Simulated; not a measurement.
**Field-gradient calculation of InBi**

- system: InBi (P4/nmm, 4 atoms in the cell)
- method: DFT, PBE, plane-wave PAW, default files, scalar-relativistic, no spin polarisation

The structure derives from a Materials Project entry. Figures and captions count atoms from 1; the log counts them from 0 in places.

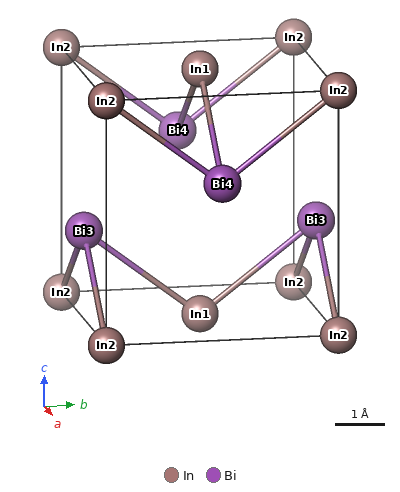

Figure 1. The structure (ball-and-stick view of the cell of the calculation, seen slightly off an axis; atoms are numbered from 1 in the order of the input). Near neighbours in the crystal (not all of them lie inside the picture): In has 4 Bi at 3.09 Å; Bi has 4 In at 3.09 Å.

## Summary

```tsv
quantity	value
outcome	converged
space group (tolerance 0.01 Å)	P4/nmm (129)
electrons treated	56
free energy	−35988.7824 eV
Fermi energy	9.418 eV
pressure	1.01 GPa
field gradient V_zz (10²¹ V/m²)	In −1.76, In −1.76, Bi −6.63, Bi −6.63
largest force (length of the vector)	0.387 eV/Å
hardware	1 thread of Arm Neoverse V1, 112 GiB of memory available, shared host
wall time	16 s
peak memory	0.51 GiB
```

## Notes

The program warns: the field gradients leave out spin–orbit coupling. Spin–orbit coupling is left out, which matters for Bi.

## Input
```yaml
crystal:
  lattice:
    - [4.9108192, 0.0, 0.0]
    - [0.0, 4.9108192, 0.0]
    - [0.0, 0.0, 5.22228251]
  atoms:
    - { symbol: In, position: [0.5, 0.5, 0.0] }
    - { symbol: In, position: [0.0, 0.0, 0.0] }
    - { symbol: Bi, position: [0.5, 0.0, 0.36001422] }
    - { symbol: Bi, position: [0.0, 0.5, 0.63998578] }
kpoints:
  mp_grid: { grid: [7, 7, 7] }
scf:
  occupations: { method: fermi_dirac, width: 0.01 }
hamiltonian:
  xc: pbe
  pseudopotentials: { kind: paw }
output:
  forces: true
  stress: true
  populations: true
  efg:
    quadrupole_moments_barn: { In: 0.772, Bi: -0.516 }
    contact_densities: true
```

Run as:
```bash
dft run input.yaml --threads 1 --pin off --max-ram 3072MiB --backend cpu --events-out ev --progress --plain --runs-dir out
```

## What the program printed
```
In, Bi: output.efg is read without spin–orbit coupling, which moves field gradients at and beside such atoms by some per cent and up to a factor of two; PAW files take it under magnetization.noncollinear and magnetization.spin_orbit
Engine: dft, aarch64-unknown-linux-gnu
Pseudopotentials: kind: paw
Pseudopotential: In, paw, valence charge 13, recommended cutoff 420 eV (normal), In.paw
Pseudopotential: Bi, paw, valence charge 15, recommended cutoff 420 eV (normal), Bi.paw
Functional definition: PBE
  parameter kappa = 0.804
  parameter beta = 0.06672455060314922
  exchange = pbe_x(kappa = kappa, mu = beta*pi^2/3)
  correlation = pbe_c(beta = beta)
Crystal: 4 atoms, lattice volume = 125.941 Å³
Basis set: ecut = 420 eV, 2469 PW (Γ), exchange–correlation on 72×72×72 points (8 copies of the dense FFT grid, shifted against one another)
Bands: 34, of which v1, the nominal top of the filled ones, is band 28 counted from 1 (27 counted from 0)
Symmetry: 16 space group operations
Space group: P4/nmm (ITA 129), of the structure as read, at distance tolerance 5.0e-5 Å
k-points: 40 of 343
Non-local potential: In, projectors of the file, l = 0: 2, l = 1: 2, l = 2: 2, l = 3: 2
Non-local potential: Bi, projectors of the file, l = 0: 2, l = 1: 2, l = 2: 2, l = 3: 2
PAW form: soft (Blöchl's): semilocal exchange-correlation on the pseudo side does not see the compensation charge
PAW one-centre angular grid: In, 590 points (default); XC on 64 Gauss nodes
PAW one-centre angular grid: Bi, 590 points (default); XC on 64 Gauss nodes
Initial density: superposition of atomic densities (neutral atoms: chi_scale 0, normalization atom), corrected by the library's trained network
Initial wavefunctions: pseudopotential atomic-orbital guess
Functional: x = pbe(κ = 0.804, μ = 0.2195149727645171), c = pbe(β = 0.06672455060314922)
SCF iter   1: F=—  HF=-35988.784954 eV  |F-HF|=—  |Δ(HF+E_count)|=         —  Δρ=1.39e-3  dr2=8.09e-3  ethr=1.77e-3  ⟨swp⟩=7.3  Hψ=6349  notcnv=0
preconditioner: auto → Resta (q_TF=auto, 2.384 Å⁻¹)  ε∞=3.0  [insulator: Δε(μ)=0.047 eV  Ē_g=17.415 eV  σ=0.010 eV  W_gap=0.81  n_scr=26 (ndim 8)  ℏωp=24.8 eV  f_vac=0.000  D(μ)=1.06/eV (n_scr^D=2)  ε∞_Penn≈3.0]
SCF iter   2: F=—  HF=-35988.782359 eV  |F-HF|=—  |Δ(HF+E_count)|=   2.60e-3  Δρ=6.24e-4  dr2=7.53e-4  ethr=1.45e-5  ⟨swp⟩=2.8  Hψ=3002  notcnv=0  defer=63
SCF iter   3: F=—  HF=-35988.782412 eV  |F-HF|=—  |Δ(HF+E_count)|=   5.32e-5  Δρ=2.07e-4  dr2=5.00e-5  ethr=1.35e-6  ⟨swp⟩=2.0  Hψ=1686  notcnv=0  defer=63
SCF iter   4: F=—  HF=-35988.782430 eV  |F-HF|=—  |Δ(HF+E_count)|=   1.84e-5  Δρ=5.80e-5  dr2=3.41e-6  ethr=8.93e-8  ⟨swp⟩=2.0  Hψ=1616  notcnv=0  defer=63
SCF iter   5: F=—  HF=-35988.782434 eV  |F-HF|=—  |Δ(HF+E_count)|=   3.35e-6  Δρ=1.02e-5  dr2=1.20e-7  ethr=6.10e-9  ⟨swp⟩=2.0  Hψ=1616  notcnv=0  defer=63
SCF iter   6: F=-35988.782434 eV  HF=-35988.782434 eV  |F-HF|=8.85e-9  |Δ(HF+E_count)|=   8.78e-8  Δρ=2.67e-6  dr2=5.76e-9  ethr=1.79e-10  ⟨swp⟩=9.6  Hψ=5970  notcnv=0
SCF 1 converged in 6 iterations: F = -35988.782434 eV  dr2 = 5.76e-9
  greatest PAW one-centre occupation: 0.987 electrons in one spin orbital (limit 2), on the Bi atom at site 3 (counted from 0), in its partial waves of l = 2
```

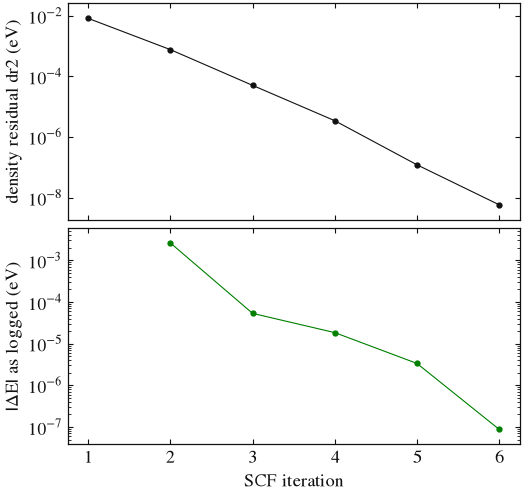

Figure 2. Convergence of the self-consistent field: density residual dr2 and size of the energy change against the SCF iteration. The residual falls at every step.

```
SCF converged after 6 iterations
Free energy (F): -35988.782434 eV
Harris-Foulkes:  -35988.782434 eV  (|F-HF|=8.85e-9)
Internal energy: -35988.781980 eV  (E = F + TS)
E sigma→0 (E₀):  -35988.782207 eV
Entropy (-TS):   -0.000453 eV (-0.113 meV/atom)
Fermi energy:    9.417780 eV
--- Per-component energies (eV) ---
  E_band       = -285.676642
  E_kinetic    = 1087.890366
  E_local      = -5409.886823  (includes V_loc(G=0)·N_el)
  E_nonlocal   = 1851.207488
  E_hartree    = 1922.471632
  E_xc         = -733.519071
  E_vxc        = -487.261677  (∫ρ·V_xc dr)
  E_paw        = -29632.247095  (= ΣΔE_a)
  E_vpaw       = -1172.567780  (= ΣTr[D̂ρ^β])
  E_aug_tail   = -0.000817  (compensation charges beyond the density's cutoff)
  E_ewald      = -5074.697660
  E_smearing   = -0.000453  (= −TS)
  E_closure    = -0.000000  (closes the sum)
  Σ components = -35988.782434   (vs F -35988.782434, Δ=0.00e0)
--- Forces (eV/Å), atoms counted from 1 ---
  atom   1  In     0.00000000     0.00000000     0.00000000
  atom   2  In     0.00000000     0.00000000    -0.00000000
  atom   3  Bi     0.00000000     0.00000000     0.38688838
  atom   4  Bi     0.00000000     0.00000000    -0.38688838
  max |Σ_I F_I| component: 0.00e0 eV/Å
--- Stress (GPa, compression-positive) ---
        0.960795       0.000000       0.000000
        0.000000       0.960795       0.000000
        0.000000       0.000000       1.112485
  P = ⅓ Tr σ = 1.0114 GPa (10.114 kbar)
--- PAW observables at the nuclei: V_zz in 10²¹ V/m², potentials from the cell's mean, atoms counted from 1 ---
  atom   1  In V_zz =    -1.756160   η = 0.0000   by run symmetry: allowed   C_q = -32.7820 MHz
            electrostatic potential = -7939.757606 V   contact ρ = 1133061.406307 e/Å³
  atom   2  In V_zz =    -1.756160   η = 0.0000   by run symmetry: allowed   C_q = -32.7820 MHz
            electrostatic potential = -7939.757606 V   contact ρ = 1133061.406307 e/Å³
  atom   3  Bi V_zz =    -6.627512   η = 0.0000   by run symmetry: allowed   C_q = +82.6903 MHz
            electrostatic potential = -17830.463640 V   contact ρ = 17906347.485538 e/Å³
  atom   4  Bi V_zz =    -6.627512   η = 0.0000   by run symmetry: allowed   C_q = +82.6903 MHz
            electrostatic potential = -17830.463640 V   contact ρ = 17906347.485538 e/Å³
--- Band table (eV; the first three rows and the last of 40) ---
  k-point 0: bands = ["-13.0795", "-13.0771", "-13.0569", "-13.0569", "-13.0424", "-13.0424", "-13.0422", "-13.0359", "-13.0330", "-13.0089", "-5.1662", "-5.1654", "-5.0532", "-5.0405", "-5.0405", "-4.9607", "-4.9607", "-4.9241", "-4.9184", "-4.8206", "-2.4160", "-0.2100", "4.5169", "6.5335", "6.5335", "7.0064", "7.9269", "10.1083", "10.4784", "10.4784", "12.4352", "12.5040", "12.5040", "12.7771"]
  k-point 1: bands = ["-13.0792", "-13.0768", "-13.0568", "-13.0568", "-13.0426", "-13.0426", "-13.0424", "-13.0356", "-13.0326", "-13.0092", "-5.1662", "-5.1657", "-5.0520", "-5.0421", "-5.0421", "-4.9611", "-4.9611", "-4.9242", "-4.9176", "-4.8206", "-2.3335", "-0.3279", "4.3287", "6.6601", "6.6601", "7.0519", "8.3499", "9.8231", "10.1081", "10.1081", "12.2613", "12.6342", "12.6342", "12.9346"]
  k-point 2: bands = ["-13.0786", "-13.0761", "-13.0564", "-13.0564", "-13.0430", "-13.0430", "-13.0429", "-13.0349", "-13.0319", "-13.0097", "-5.1664", "-5.1663", "-5.0494", "-5.0457", "-5.0457", "-4.9622", "-4.9622", "-4.9242", "-4.9158", "-4.8206", "-2.1003", "-0.6452", "4.0287", "7.0330", "7.0330", "7.1642", "8.7037", "9.2946", "9.2946", "10.0960", "11.4829", "13.0057", "13.0057", "13.6549"]
  k-point 39: bands = ["-13.0613", "-13.0585", "-13.0558", "-13.0543", "-13.0540", "-13.0487", "-13.0439", "-13.0378", "-13.0262", "-13.0251", "-5.1245", "-5.1231", "-5.0886", "-5.0759", "-5.0045", "-4.9948", "-4.9532", "-4.9490", "-4.9065", "-4.8957", "-0.8539", "-0.7990", "4.1558", "4.3844", "5.7031", "6.0143", "6.4886", "6.7642", "13.0392", "13.5246", "14.0763", "14.3028", "15.7195", "15.7588"]
--- Löwdin populations: 4 sites ---
  site symbol       q [e]
     0     In     13.0134
     1     In     13.0134
     2     Bi     14.9337
     3     Bi     14.9337
  spilling = 0.001890 (of n_electrons = 56.000000)
```

## File populations.tsv
```
# site	symbol	l	j	q
# orbitals = lowdin
# n_electrons = 56.000000
# spilling = 0.001890
0	In	0_5S	-	1.347359
0	In	1_5P	-	1.676034
0	In	2_4D	-	9.989995
1	In	0_5S	-	1.347359
1	In	1_5P	-	1.676034
1	In	2_4D	-	9.989995
2	Bi	0_6S	-	1.824628
2	Bi	1_6P	-	3.114320
2	Bi	2_5D	-	9.994733
3	Bi	0_6S	-	1.824628
3	Bi	1_6P	-	3.114320
3	Bi	2_5D	-	9.994733
```

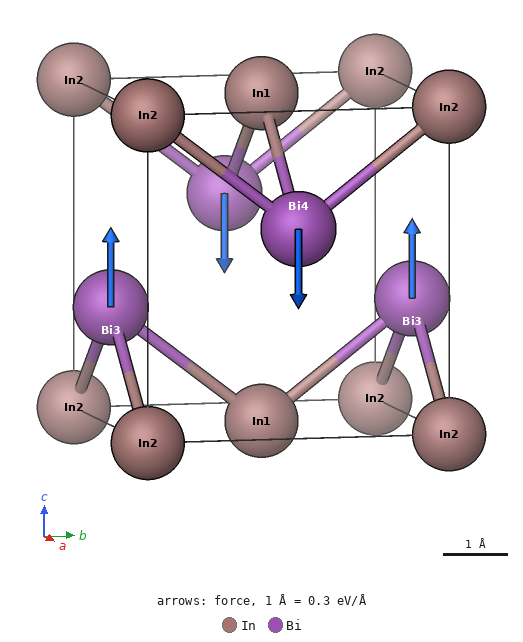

Figure 3. Forces on the atoms as blue arrows (ball-and-stick view of the cell of the calculation, seen slightly off an axis; atoms are numbered from 1 in the order of the input). The largest act on Bi3, Bi4 (0.39 eV/Å). The geometry is not a stationary point of this energy.
